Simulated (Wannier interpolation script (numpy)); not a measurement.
# FePt: anomalous Hall effect against filling

Tetraferroplatinum (FePt), tetragonal, space group P4/mmm (No. 123), with a = 2.724 Å and c = 3.720 Å. The ferromagnetic state has a spin moment of 3.34 μB a primitive cell. The sum runs over 110 × 110 × 88 k-points of a Wannier model, built from a PBE run with spin–orbit coupling in Quantum ESPRESSO on 5 × 5 × 4 points, with Fermi occupations at 300 K. Moments lie along the c axis. Positive values count along the magnetisation (the majority spins point the other way).

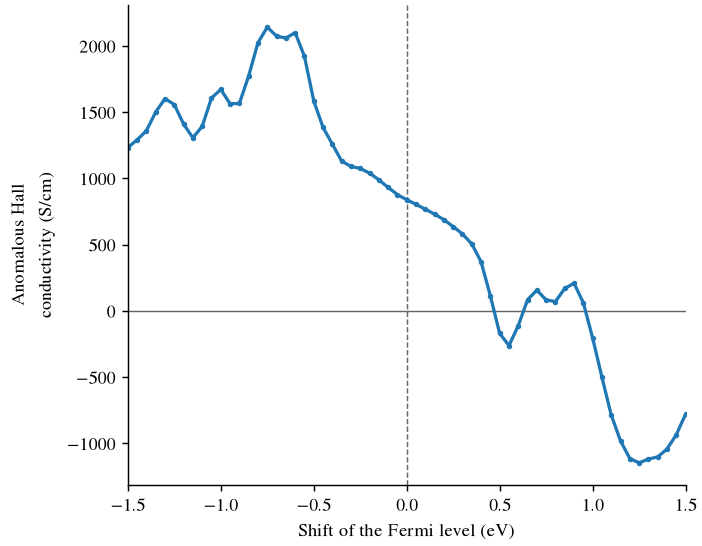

At the Fermi level the anomalous Hall conductivity is 838 S/cm. Within 0.1 eV to either side it lies between 766 and 931 S/cm. The curve crosses zero at about +0.45, +0.65 and +0.95 eV. The curve lies farthest from zero at −0.75 eV, with 2140 S/cm. The unnamed code, with its own potentials, gives 855 S/cm for the same cell. Small kinks in the curve can come from the finite mesh. Shifting the Fermi level leaves the bands as they are, which real doping does only roughly. Impurity scattering (skew scattering, side jump) isn't included.

The value at the Fermi level (S/cm) on finer and finer k meshes:

```
          mesh  at 0 K  at 300 K
  35 × 35 × 28     890       839
  75 × 75 × 60     839       841
110 × 110 × 88     850       838
```

Unless a measurement is named, the values are calculated.

Wall times in the study that this comes from, which may hold more runs than are used here (PBE, spin-orbit, FePt, 2 atoms, cutoff 1047.6 eV), on shared hosts:

| program | run | k-mesh | hardware | wall time |
| --- | --- | --- | --- | --- |
| Quantum ESPRESSO's pw.x | SCF | 8×8×6 | 16 MPI ranks of Intel Xeon 6975P-C (Granite Rapids) | 23 s |
| Quantum ESPRESSO's pw.x | states at fixed density | 5×5×4 | 16 MPI ranks of Intel Xeon 6975P-C (Granite Rapids) | 29 s |
| Wannier interpolation script | sums over meshes up to 110×110×88 | 5×5×4 | 16 threads of Intel Xeon 6975P-C (Granite Rapids) | 43 s |

Each time is that of one step. Some steps read the files of earlier runs, which need not all be listed here.
